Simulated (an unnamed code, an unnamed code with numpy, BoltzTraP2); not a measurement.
# RbGdS2: Seebeck coefficient, 600 K against p-type doping, fitted and tested on a withheld row

System: RbGdS2, 1 Rb, 1 Gd and 2 S in the cell, space group R-3m. Cell as run: a = 7.994, b = 7.994, c = 7.994 Å, angles 29.8, 29.8, 29.8°, 4 atoms. From the study “Carriers in RbGdS2”.

Method: DFT PBEsol+U, scalar-relativistic, plane waves, PAW (unnamed code). Settings shared by all rows: cutoff 420 eV, Gaussian occupations. Semilocal functionals usually give gaps that are too small, and light masses that are too light along with them. Spin–orbit coupling is left out, which can shift and split bands of the heavier elements. The cell is held at the given size, where this functional leaves a pressure of -1.3 GPa; gaps, masses and elastic constants belong to that cell. With a net moment the two band edges can belong to opposite spins, so this gap need not be an optical one.

Boltzmann transport in rigid bands with a constant relaxation time, without phonon drag. Mean of the diagonal.

The table, with one value held back:

```csv
p-type doping (cm⁻³),"Seebeck coefficient, 600 K (μV/K)"
1.000e17,815.7
1.000e18,617.5
3.000e18,523.4
1.000e19,421.3
3.000e19,?
1.000e20,243.4
3.000e20,182.4
1.000e21,129.6
```

What Seebeck coefficient, 600 K should the row at p-type doping = 3.000e19 cm⁻³ hold? Fit a suitable law to the other rows.

**Law.** For a non-degenerate semiconductor the Seebeck coefficient moves by (k/e) ln 10 = 198 μV/K for each decade of carriers, a straight line in log10 n. Only rows with |S| over 200 μV/K (a picked bound, near the onset of degeneracy) and past any maximum of |S| are used. In symbols, S = c0 + c1 log10 n, with Seebeck coefficient, 600 K in μV/K.

**Fit.** Least squares on 5 rows: the means are 18.4954 for log10 n and 524.26 for the value; the sums about the means are Sxx = 5.00042 and Sxy = -956.53. So c1 = Sxy/Sxx = -191.29 and c0 = 524.26 − c1 × 18.4954 = 4062.24.

```csv
p-type doping (cm⁻³),log10 n,computed,fit,computed − fit
1.000e17,17,815.7,810.31,5.39
1.000e18,18,617.5,619.02,-1.52
3.000e18,18.477,523.4,527.77,-4.37
1.000e19,19,421.3,427.73,-6.43
1.000e20,20,243.4,236.44,6.96
```

The slope is -191 μV/K a decade, 96 % of the non-degenerate 198.

**Prediction.** At p-type doping = 3.000e19 cm⁻³, log10 n = 19.477, so the law predicts 336.48 μV/K. The computed value is 331.5 μV/K, 4.98 below the prediction (1.5 % of it). The row lies between fitted rows, so this is an interpolation. The miss is about equal to the rms residual of the fit, 5.30.

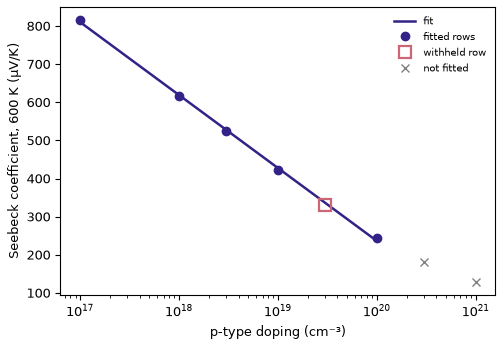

The rows, the fitted law and the withheld row.

Wall times in the study that this comes from, which may hold more runs than are used here (unnamed code, PBEsol+U, spin-polarised, RbGdS2, 4 atoms, cutoff 420 eV), all on 2 threads of Intel Xeon Platinum 8259CL at 2.50GHz (Skylake/Cascade Lake), shared host:

| run | k-mesh | dense mesh | wall time |
| --- | --- | --- | --- |
| SCF | 6×6×6 | – | 18 s |
| relaxation of atoms | 9×9×9 | – | 87 s |
| SCF, dense-mesh levels and bands, from a saved state | 9×9×9 | 18×18×18 | 91 s |
| SCF and states at listed k-points, from a saved state | 9×9×9 | – | 26 s |

[Launcher and loader lines and one remark on files are left out of these logs.]

[Logs are printed without paths, hosts, clocks, repeated set-up lines and the standing remarks that a program may print on its own settings, such as how far it seeks lower states.]

[Hosts, paths, dates, database ids (printed as entryN), source tags and the programs' standing remarks are cut or masked in the printed files.]
